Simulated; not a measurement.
**V_H (site 1) (0) in a 72-atom cell of BeH2 (Ibam)**

Wanted: the geometry of V_H (site 1) at charge 0 in BeH2 (Ibam), and the states that it brings. We take a cell of 72 host atoms with 1 H taken out.

Calculated with an electronic-structure code; plane-wave PAW DFT, LDA; relaxation and single points of a defect supercell.

**1. Starting point**

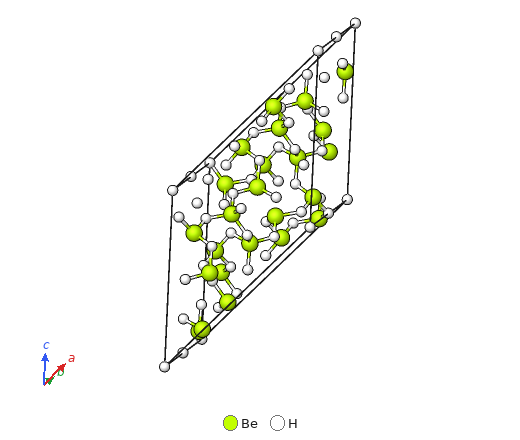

Start, viewed slightly off an axis; beryllium green, hydrogen white. Bonds to atoms that aren't drawn are left out. Some periodic images of atoms are drawn too.

The cell holds 71 atoms: 24 Be and 47 H. Cell: a = 11.393 Å, b = 8.400 Å, c = 9.480 Å, α = 78.9°, β = 46.3°, γ = 54.7°. It derives from BeH2 (space group Ibam). Nearest the centre at fractional (0.749, 0.406, 0.341): Be12 at 1.42 Å, Be4 at 1.43 Å, H32 at 2.10 Å, H39 at 2.30 Å, H52 at 2.31 Å, H48 at 2.37 Å, H68 at 2.40 Å, H46 at 2.43 Å.

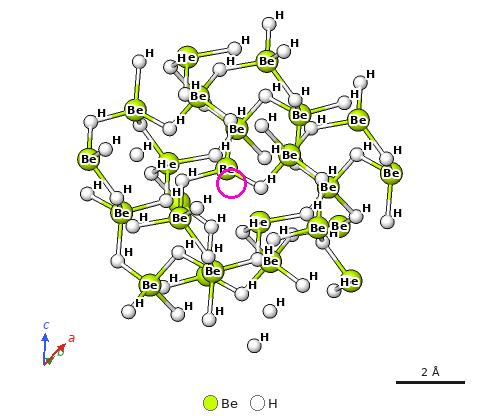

The atoms within 5 Å of the centre. A ring marks the centre wherever it is empty. Bonds to atoms that aren't drawn are left out.

Screening for the image-charge correction: ε∞ = (3.63, 3.74, 3.59), ε0 = (4.37, 5.16, 5.26), from a response run on this crystal (DFPT, PBEsol) at that run's own cell.

The cell's shortest repeat is 7.8 Å.

Spin is on, and the cell's moment is fixed at 1 μB.

**2. Relaxation, LDA**

Each atom starts 0.03 Å or so off its site in a random direction. Forces are taken at the zone centre alone. The electron count is odd, so at least one spin is unpaired; this run locks the moment at 1 μB.

q0_M1.relax_smeared/input.yaml reads:

```yaml
crystal:
  lattice:
    - [0.0, 8.63441425, 7.43257972]
    - [3.91412781, 0.0, 7.43257972]
    - [3.91412781, 8.63441425, 0.0]
  atoms:
    - { symbol: Be, position: [0.125, 0.625, 0.375] }
    - { symbol: Be, position: [0.375, 0.875, 0.625] }
    - { symbol: Be, position: [0.625, 0.125, 0.875] }
    - { symbol: Be, position: [0.875, 0.375, 0.125] }
    - { symbol: Be, position: [0.125, 0.625, 0.875] }
    - { symbol: Be, position: [0.375, 0.875, 0.125] }
    - { symbol: Be, position: [0.625, 0.125, 0.375] }
    - { symbol: Be, position: [0.875, 0.375, 0.625] }
    - { symbol: Be, position: [0.02367958, 0.47632042, 0.64445649] }
    - { symbol: Be, position: [0.27367958, 0.72632042, 0.89445649] }
    - { symbol: Be, position: [0.52367958, 0.97632042, 0.14445649] }
    - { symbol: Be, position: [0.77367958, 0.22632042, 0.39445649] }
    - { symbol: Be, position: [0.14445649, 0.35554351, 0.02367958] }
    - { symbol: Be, position: [0.39445649, 0.60554351, 0.27367958] }
    - { symbol: Be, position: [0.64445649, 0.85554351, 0.52367958] }
    - { symbol: Be, position: [0.89445649, 0.10554351, 0.77367958] }
    - { symbol: Be, position: [0.10554351, 0.89445649, 0.22632042] }
    - { symbol: Be, position: [0.35554351, 0.14445649, 0.47632042] }
    - { symbol: Be, position: [0.60554351, 0.39445649, 0.72632042] }
    - { symbol: Be, position: [0.85554351, 0.64445649, 0.97632042] }
    - { symbol: Be, position: [0.22632042, 0.77367958, 0.60554351] }
    - { symbol: Be, position: [0.47632042, 0.02367958, 0.85554351] }
    - { symbol: Be, position: [0.72632042, 0.27367958, 0.10554351] }
    - { symbol: Be, position: [0.97632042, 0.52367958, 0.35554351] }
    - { symbol: H, position: [0.15915181, 0.99563702, 0.25128325] }
    - { symbol: H, position: [0.40915181, 0.24563702, 0.50128325] }
    - { symbol: H, position: [0.65915181, 0.49563702, 0.75128325] }
    - { symbol: H, position: [0.90915181, 0.74563702, 1.00128325] }
    - { symbol: H, position: [0.00436298, 0.84084819, 0.40607208] }
    - { symbol: H, position: [0.25436298, 0.09084819, 0.65607208] }
    - { symbol: H, position: [0.50436298, 0.34084819, 0.90607208] }
    - { symbol: H, position: [0.75436298, 0.59084819, 0.15607208] }
    - { symbol: H, position: [0.25128325, 0.59392792, 0.65915181] }
    - { symbol: H, position: [0.50128325, 0.84392792, 0.90915181] }
    - { symbol: H, position: [0.75128325, 0.09392792, 0.15915181] }
    - { symbol: H, position: [1.00128325, 0.34392792, 0.40915181] }
    - { symbol: H, position: [0.09392792, 0.75128325, 0.99563702] }
    - { symbol: H, position: [0.34392792, 1.00128325, 0.24563702] }
    - { symbol: H, position: [0.59392792, 0.25128325, 0.49563702] }
    - { symbol: H, position: [0.84392792, 0.50128325, 0.74563702] }
    - { symbol: H, position: [0.21713483, 0.78286517, 0.46094124] }
    - { symbol: H, position: [0.46713483, 0.03286517, 0.71094124] }
    - { symbol: H, position: [0.71713483, 0.28286517, 0.96094124] }
    - { symbol: H, position: [0.96713483, 0.53286517, 0.21094124] }
    - { symbol: H, position: [0.21094124, 0.28905876, 0.46713483] }
    - { symbol: H, position: [0.46094124, 0.53905876, 0.71713483] }
    - { symbol: H, position: [0.71094124, 0.78905876, 0.96713483] }
    - { symbol: H, position: [0.96094124, 0.03905876, 0.21713483] }
    - { symbol: H, position: [0.03286517, 0.46713483, 0.78905876] }
    - { symbol: H, position: [0.28286517, 0.71713483, 0.03905876] }
    - { symbol: H, position: [0.53286517, 0.96713483, 0.28905876] }
    - { symbol: H, position: [0.78286517, 0.21713483, 0.53905876] }
    - { symbol: H, position: [0.03905876, 0.96094124, 0.78286517] }
    - { symbol: H, position: [0.28905876, 0.21094124, 0.03286517] }
    - { symbol: H, position: [0.53905876, 0.46094124, 0.28286517] }
    - { symbol: H, position: [0.78905876, 0.71094124, 0.53286517] }
    - { symbol: H, position: [0.15607208, 0.49871675, 0.25436298] }
    - { symbol: H, position: [0.40607208, 0.74871675, 0.50436298] }
    - { symbol: H, position: [0.65607208, -0.00128325, 0.75436298] }
    - { symbol: H, position: [0.90607208, 0.24871675, 0.00436298] }
    - { symbol: H, position: [-0.00128325, 0.65607208, 0.59084819] }
    - { symbol: H, position: [0.24871675, 0.90607208, 0.84084819] }
    - { symbol: H, position: [0.49871675, 0.15607208, 0.09084819] }
    - { symbol: H, position: [0.74871675, 0.40607208, 0.34084819] }
    - { symbol: H, position: [0.24563702, 0.40915181, 0.84392792] }
    - { symbol: H, position: [0.49563702, 0.65915181, 0.09392792] }
    - { symbol: H, position: [0.74563702, 0.90915181, 0.34392792] }
    - { symbol: H, position: [0.99563702, 0.15915181, 0.59392792] }
    - { symbol: H, position: [0.09084819, 0.25436298, -0.00128325] }
    - { symbol: H, position: [0.34084819, 0.50436298, 0.24871675] }
    - { symbol: H, position: [0.59084819, 0.75436298, 0.49871675] }
    - { symbol: H, position: [0.84084819, 0.00436298, 0.74871675] }
  supercell: [1, 1, 1]
  defects: [{ vacancy: 63 }]
basis:
  ecutwfc: 420
  xc_grid: 2
hamiltonian:
  xc: lda
kpoints:
  mp_grid: { grid: [1, 1, 1] }
magnetization:
  spin_polarized: true
  initial_magnetization: 1
  spin_locking: { lock_magnetization: hard }
scf:
  occupations: { method: fermi_dirac, width: 0.01 }
  max_iter: 60
output:
  forces: true
  charged_corrections: { epsilon: [3.63, 3.74, 3.59], static_epsilon: [4.37, 5.16, 5.26] }
relax:
  f_tol: 0.01
  max_steps: 80
  random_displacement: { amplitude: 0.03, seed: 7 }
checkpoint:
  write: "../q0_M1.relax_smeared.run"
  compress: false
  write_wavefunctions: true
  write_every: 100000
```

Launch:

```bash
> dft run input.yaml --threads 4 --pin off --max-ram 7536MiB --backend cpu --events-out ev --progress --plain --runs-dir out
```

Numbers of over 12 decimals in the logs are rounded to 6 here.

The log of the run:

```text
[... repeated set-up lines and file paths are left out, and long positions are rounded to six places ...]
Engine: dft, x86_64-unknown-linux-gnu
Pseudopotentials: kind: paw
Pseudopotential: Be, paw, valence charge 2, recommended cutoff 420 eV (normal), Be.paw
Pseudopotential: H, paw, valence charge 1, recommended cutoff 420 eV (normal), H.paw
Functional definition: SPW92
  exchange = slater_x
  correlation = pw_c
Crystal: 71 atoms, lattice volume = 502.386 Å³
Basis set: ecut = 420 eV, 9757 PW (Γ), exchange–correlation on 160×120×128 points (8 copies of the dense FFT grid, shifted against one another)
Bands: 119, of which v1, the nominal top of the filled ones, is band 48 counted from 1 (47 counted from 0)
Symmetry: 1 space group operations
k-points: 1
Non-local potential: Be, projectors of the file, l = 0: 2, l = 1: 2, l = 2: 1
Non-local potential: H, projectors of the file, l = 0: 2, l = 1: 1
PAW form: soft (Blöchl's): semilocal exchange-correlation on the pseudo side does not see the compensation charge
PAW frozen core: Be, regenerated for the run's functional, and the local potential with it (the file was generated under x = pbe(κ = 0.804, μ = 0.219515), c = pbe(β = 0.066725))
PAW one-centre angular grid: Be, 110 points (default); XC on 64 Gauss nodes
PAW one-centre angular grid: H, 110 points (default); XC on 64 Gauss nodes
Initial density: superposition of atomic densities (chi_scale 0.1, normalization cell, long waves kept (reshape's long-wave potential 0.02 eV rms))
Starting moments: Σ|m| = 1 μB on 71 of 71 sites
Initial wavefunctions: pseudopotential atomic-orbital guess
Functional: x = slater, c = lda
SCF iter   1: F=—  HF=-2864.639475 eV  |F-HF|=—  |Δ(HF+E_count)|=         —  Δρ=4.47e-2 (↑4.33e-2 ↓4.47e-2)  dr2=3.40e1  dr2_m=9.28e-2  M=1.000 μB ∫|m|=1.018 μB  β_m=0.30  ethr=3.10e-3  ⟨swp⟩=8.0  Hψ=1594  notcnv=0  defer=14
preconditioner: auto → Resta (q_TF=auto, 2.067 Å⁻¹)  ε∞=2.7  [insulator: Δε(μ)=1.589 eV  Ē_g=12.528 eV  σ=0.010 eV  W_gap=1.00  n_scr=78 (ndim 8)  ℏωp=16.1 eV  f_vac=0.000  D(μ)=0.00/eV (n_scr^D=0)  ε∞_Penn≈2.7]
spin=Collinear: Resta preconditioning applied to the charge; magnetization (m = ρ↑ − ρ↓) channel mixes plain (no charge-response kernel on spin).
SCF iter   2: F=—  HF=-2858.310617 eV  |F-HF|=—  |Δ(HF+E_count)|=    6.33e0  Δρ=3.11e-2 (↑3.01e-2 ↓3.11e-2)  dr2=1.71e1  dr2_m=5.32e-2  M=1.000 μB ∫|m|=1.017 μB  β_m=0.65  ethr=3.10e-3  ⟨swp⟩=3.0  Hψ=375  notcnv=0  defer=129
SCF iter   3: F=—  HF=-2851.854556 eV  |F-HF|=—  |Δ(HF+E_count)|=    6.46e0  Δρ=2.13e-3 (↑2.13e-3 ↓2.04e-3)  dr2=4.65e-2  dr2_m=2.78e-4  M=1.000 μB ∫|m|=1.042 μB  β_m=0.79  ethr=3.10e-3  ⟨swp⟩=2.0  Hψ=208  notcnv=0  defer=129
SCF iter   4: F=—  HF=-2851.863468 eV  |F-HF|=—  |Δ(HF+E_count)|=   8.91e-3  Δρ=4.62e-4 (↑4.62e-4 ↓4.40e-4)  dr2=4.35e-3  dr2_m=2.15e-5  M=1.000 μB ∫|m|=1.046 μB  β_m=0.89  ethr=4.89e-5  ⟨swp⟩=2.0  Hψ=283  notcnv=0  defer=135
SCF iter   5: F=—  HF=-2851.864644 eV  |F-HF|=—  |Δ(HF+E_count)|=   1.18e-3  Δρ=5.24e-5 (↑5.06e-5 ↓5.24e-5)  dr2=5.50e-5  dr2_m=3.08e-7  M=1.000 μB ∫|m|=1.048 μB  β_m=0.88  ethr=4.58e-6  ⟨swp⟩=3.0  Hψ=206  notcnv=0  defer=135
SCF iter   6: F=—  HF=-2851.864587 eV  |F-HF|=—  |Δ(HF+E_count)|=   5.72e-5  Δρ=1.27e-5 (↑1.27e-5 ↓1.27e-5)  dr2=2.99e-6  dr2_m=2.39e-8  M=1.000 μB ∫|m|=1.048 μB  β_m=0.94  ethr=2.63e-9  ⟨swp⟩=3.5  Hψ=440  notcnv=0
SCF iter   7: F=-2851.864588 eV  HF=-2851.864588 eV  |F-HF|=5.06e-8  |Δ(HF+E_count)|=   1.54e-6  Δρ=2.82e-6 (↑2.82e-6 ↓2.79e-6)  dr2=2.00e-7  dr2_m=4.74e-10  M=1.000 μB ∫|m|=1.048 μB  ethr=2.63e-9  ⟨swp⟩=3.0  Hψ=432  notcnv=0
SCF 1 converged in 7 iterations: F = -2851.864588 eV  dr2 = 2.00e-7
  greatest PAW one-centre occupation: 0.387 electrons in one spin orbital (limit 2), on the Be atom at site 11 (counted from 0), in its partial waves of l = 0
relax step   1: F+E_penalty+E_count = -2851.86458823 eV  Δ(F+E_penalty+E_count) = +0.000e0 eV  max|allowed force component| = 6.598e-1 eV/Å  Δτ_max = 0.0000 Å  (7 SCF iters, dr2 threshold 2.50e-6 eV, accepted)
[... the SCF cycles and remarks between the steps are left out from here to the last step ...]
relax step   2: F+E_penalty+E_count = -2852.12449005 eV  Δ(F+E_penalty+E_count) = -2.599e-1 eV  max|allowed force component| = 2.921e-1 eV/Å  Δτ_max = 0.0794 Å  (5 SCF iters, dr2 threshold 2.72e-5 eV, accepted)
relax step   3: F+E_penalty+E_count = -2852.19150295 eV  Δ(F+E_penalty+E_count) = -6.701e-2 eV  max|allowed force component| = 7.215e-2 eV/Å  Δτ_max = 0.1628 Å  (6 SCF iters, dr2 threshold 5.33e-6 eV, accepted)
relax step   4: F+E_penalty+E_count = -2852.19458210 eV  Δ(F+E_penalty+E_count) = -3.079e-3 eV  max|allowed force component| = 1.320e-2 eV/Å  Δτ_max = 0.0390 Å  (5 SCF iters, dr2 threshold 3.25e-7 eV, accepted)
relax step   5: F+E_penalty+E_count = -2852.19487006 eV  Δ(F+E_penalty+E_count) = -2.880e-4 eV  max|allowed force component| = 6.332e-3 eV/Å  Δτ_max = 0.0206 Å  (5 SCF iters, accepted)
SCF iter   1: F=—  HF=-2852.195141 eV  |F-HF|=—  |Δ(HF+E_count)|=         —  Δρ=1.78e-4 (↑1.62e-4 ↓1.78e-4)  dr2=3.71e-4  dr2_m=2.19e-6  M=1.000 μB ∫|m|=1.051 μB  β_m=0.30  ethr=3.55e-6  ⟨swp⟩=4.5  Hψ=492  notcnv=0  defer=135
SCF iter   2: F=—  HF=-2852.195093 eV  |F-HF|=—  |Δ(HF+E_count)|=   4.82e-5  Δρ=1.26e-4 (↑1.15e-4 ↓1.26e-4)  dr2=1.85e-4  dr2_m=1.21e-6  M=1.000 μB ∫|m|=1.051 μB  β_m=0.65  ethr=3.90e-7  ⟨swp⟩=1.0  Hψ=274  notcnv=0  defer=135
SCF iter   3: F=—  HF=-2852.195034 eV  |F-HF|=—  |Δ(HF+E_count)|=   5.87e-5  Δρ=3.49e-6 (↑3.49e-6 ↓3.46e-6)  dr2=2.40e-7  dr2_m=7.70e-9  M=1.000 μB ∫|m|=1.051 μB  β_m=0.71  ethr=1.94e-7  ⟨swp⟩=2.0  Hψ=171  notcnv=0  defer=135
SCF iter   4: F=—  HF=-2852.194972 eV  |F-HF|=—  |Δ(HF+E_count)|=   6.22e-5  Δρ=1.13e-6 (↑1.13e-6 ↓1.07e-6)  dr2=1.86e-8  dr2_m=8.18e-10  M=1.000 μB ∫|m|=1.051 μB  β_m=0.86  ethr=1.05e-10  ⟨swp⟩=4.0  Hψ=486  notcnv=0
SCF iter   5: F=-2852.194972 eV  HF=-2852.194972 eV  |F-HF|=5.37e-11  |Δ(HF+E_count)|=   4.69e-9  Δρ=1.61e-7 (↑1.61e-7 ↓1.57e-7)  dr2=4.86e-10  dr2_m=1.34e-11  M=1.000 μB ∫|m|=1.051 μB  ethr=1.96e-11  ⟨swp⟩=1.0  Hψ=445  notcnv=0
SCF 6 converged in 5 iterations: F = -2852.194972 eV  dr2 = 4.86e-10
relax step   6: F+E_penalty+E_count = -2852.19497197 eV  Δ(F+E_penalty+E_count) = -1.019e-4 eV  max|allowed force component| = 1.819e-3 eV/Å  Δτ_max = 0.0104 Å  (5 SCF iters, accepted)
NSCF: frozen V_eff on 1 k-points
the band table was solved once a step of the walk had ended and its energy, with any forces and stress, was formed, with the checks that follow a solve (1445 applications of the Hamiltonian). They found nothing against the state; [...]
SCF converged after 5 iterations
Magnetization: 1.0000 μB (48.0000 up, 47.0000 down)
Absolute magnetization: 1.0513 μB (∫|ρ↑−ρ↓|, with the PAW one-centre terms)
Spin contamination: 0.0016 ħ² per cell (⟨S²⟩ above its minimum at these occupations)
Per-site moments (μB) at R_I (Å): [(0.00153179, 0.586198), (0.000350361, 0.586528), (0.000215897, 0.585408), [... 68 left out ...]
Free energy (F): -2852.194972 eV
Harris-Foulkes:  -2852.194972 eV  (|F-HF|=5.37e-11)
Internal energy: -2852.194972 eV  (E = F + TS)
E sigma→0 (E₀):  -2852.194972 eV
Fermi energy:    2.061531 (↑ 2.822511, ↓ 0.870956) eV
--- Per-component energies (eV) ---
  E_band       = -319.700423
  E_kinetic    = 1138.573883
  E_local      = -993.064584  (includes V_loc(G=0)·N_el)
  E_nonlocal   = 190.308864
  E_hartree    = 222.757632
  E_xc         = -878.156233
  E_vxc        = -1031.822672  (∫ρ·V_xc dr)
  E_paw        = -1348.005159  (= ΣΔE_a)
  E_vpaw       = -69.150622  (= ΣTr[D̂ρ^β])
  E_aug_tail   = -0.060579  (compensation charges beyond the density's cutoff)
  E_ewald      = -1185.275686
  E_core_change = 0.726891  (= ΣΔE_core)
  E_smearing   = -0.000000  (= −TS)
  E_closure    = -0.000000  (closes the sum)
  Σ components = -2852.194972   (vs F -2852.194972, Δ=0.00e0)
--- Forces (eV/Å), atoms counted from 1 ---
  atom   1  Be    -0.00017059    -0.00005250    -0.00007036
  atom   2  Be    -0.00044574    -0.00000917    -0.00071065
  [... 1 atom left out ...]
  atom   4  Be    -0.00086619    -0.00023450    -0.00059327
  [... 7 atoms left out ...]
  atom  12  Be    -0.00050135     0.00052143     0.00029668
  [... 19 atoms left out ...]
  atom  32  H      0.00072487    -0.00133848     0.00008455
  [... 6 atoms left out ...]
  atom  39  H     -0.00024251    -0.00007796     0.00039120
  [... 6 atoms left out ...]
  atom  46  H      0.00059206    -0.00087113     0.00023734
  [... 1 atom left out ...]
  atom  48  H      0.00059801    -0.00030038     0.00111701
  [... 3 atoms left out ...]
  atom  52  H      0.00061437    -0.00025935     0.00022102
  [... 7 atoms left out ...]
  atom  60  H      0.00152787     0.00025350    -0.00006712
  [... 7 atoms left out ...]
  atom  68  H      0.00047535    -0.00023107     0.00008688
  [... 1 atom left out ...]
  atom  70  H     -0.00006699    -0.00003691     0.00020893
  [... 1 atom left out ...]
  max |Σ_I F_I| component: 4.93e-6 eV/Å
--- Band table (eV) ---
  k-point 0 ↑: bands = ["-8.1846", "-6.7363", "-6.6085", "-6.5446", [... 111 left out ...] "12.7984", "12.8250", "12.8647", "12.9397"]
  k-point 0 ↓: bands = ["-8.1574", "-6.7124", "-6.5874", "-6.5165", [... 111 left out ...] "12.8315", "12.8492", "12.9147", "13.0094"]
--- Relaxed structure (6 steps of the walk, 6 accepted, 0 SCFs on fresh bases) ---
  F+E_penalty+E_count = -2852.19497197 eV   max|allowed force component| = 1.819e-3 eV/Å
  atoms:
    - { symbol: Be, position: [0.124877, 0.625760, 0.375897] }
    - { symbol: Be, position: [0.373984, 0.874658, 0.625843] }
    [... 1 atom left out ...]
    - { symbol: Be, position: [0.877386, 0.370506, 0.115648] }
    [... 7 atoms left out ...]
    - { symbol: Be, position: [0.780005, 0.219323, 0.384138] }
    [... 19 atoms left out ...]
    - { symbol: H, position: [0.756106, 0.588784, 0.161095] }
    [... 6 atoms left out ...]
    - { symbol: H, position: [0.597529, 0.243745, 0.500934] }
    [... 6 atoms left out ...]
    - { symbol: H, position: [0.464699, 0.543708, 0.710133] }
    [... 1 atom left out ...]
    - { symbol: H, position: [0.968872, 0.037435, 0.208774] }
    [... 3 atoms left out ...]
    - { symbol: H, position: [0.795103, 0.240329, 0.515222] }
    [... 7 atoms left out ...]
    - { symbol: H, position: [0.907462, 0.256671, -0.013272] }
    [... 7 atoms left out ...]
    - { symbol: H, position: [0.085223, 0.249226, 0.014060] }
    [... 1 atom left out ...]
    - { symbol: H, position: [0.588956, 0.753595, 0.502703] }
    [... 1 atom left out ...]
```

The job ended after 12 s (4 threads of Intel Xeon 6975P-C (Granite Rapids), shared host; peak memory 0.79 GiB; 39 s of CPU time).

The steps of the relaxation:

| step | energy less that of the first step (eV) | largest force component (eV/Å) |
| --- | --- | --- |
| 1 | 0.0000 | 0.6598 |
| 2 | -0.2599 | 0.2921 |
| 3 | -0.3269 | 0.0722 |
| 4 | -0.3300 | 0.0132 |
| 5 | -0.3303 | 0.0063 |
| 6 | -0.3304 | 0.0018 |

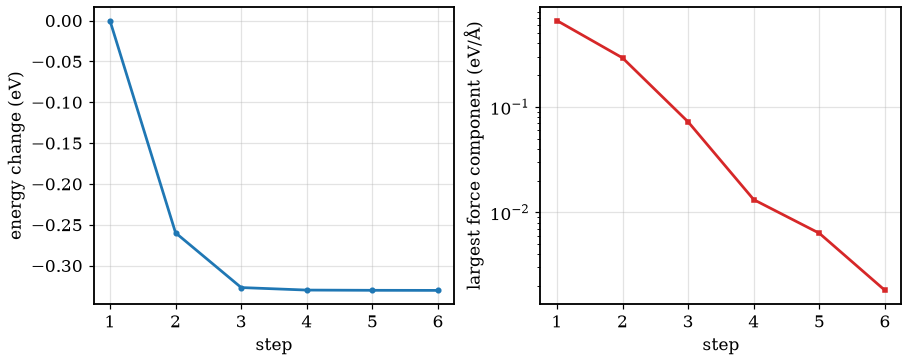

Energy and largest force along the relaxation.

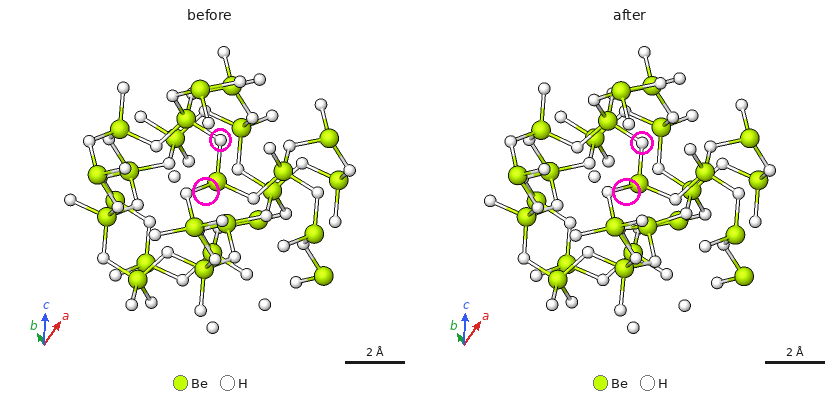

Before and after: the atoms that start within 5 Å of the centre. H52, which moves most, is ringed if it is among them. A ring with no atom in it marks the empty centre. Bonds to atoms that aren't drawn are left out.

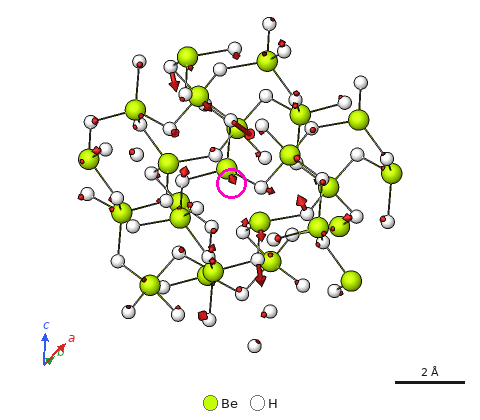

Displacements in the relaxation from the typed sites near the centre, exaggerated, the mean shift taken out; the longest in the cell stands for 0.28 Å. A ring marks the centre wherever it is empty. Bonds to atoms that aren't drawn are left out.

The atoms that moved most (Å, from the sites as typed, ahead of the random displacement, the mean shift of all atoms taken out):

| atom | dx | dy | dz | length |
| --- | --- | --- | --- | --- |
| H52 | -0.004 | -0.098 | 0.264 | 0.281 |
| H60 | -0.039 | -0.138 | 0.070 | 0.160 |
| H31 | -0.089 | -0.098 | 0.006 | 0.133 |
| H68 | 0.039 | 0.086 | -0.080 | 0.124 |
| H43 | 0.011 | 0.029 | -0.087 | 0.093 |
| H39 | -0.010 | 0.079 | -0.029 | 0.085 |
| Be19 | -0.048 | -0.041 | 0.053 | 0.082 |
| Be4 | -0.056 | -0.058 | -0.015 | 0.082 |

The largest force component ends at 0.0018 eV/Å, within the tolerance of 0.01 eV/Å. The energy fell by 0.33 eV, counted from the randomly displaced start.

Neighbours of the ideal centre at the end:

| atom | distance (Å) |
| --- | --- |
| Be12 | 1.437 |
| Be4 | 1.488 |
| H32 | 2.052 |
| H52 | 2.103 |
| H68 | 2.318 |
| H39 | 2.332 |
| H48 | 2.374 |
| H46 | 2.380 |
| H70 | 2.434 |

[end of part 1 of 2]

[Logs are printed without paths, hosts, clocks, repeated set-up lines and the standing remarks that a program may print on its own settings, such as how far it seeks lower states.]

[Hosts, paths, dates, database ids (printed as entryN), source tags and the programs' standing remarks are cut or masked in the printed files.]

[A defect's name tells the site on which it was built; relaxed atoms can leave that site.]

[For some hosts the program warned that the k-mesh of the response run may be too coarse for force constants and the static dielectric constant; such warnings are not shown here.]
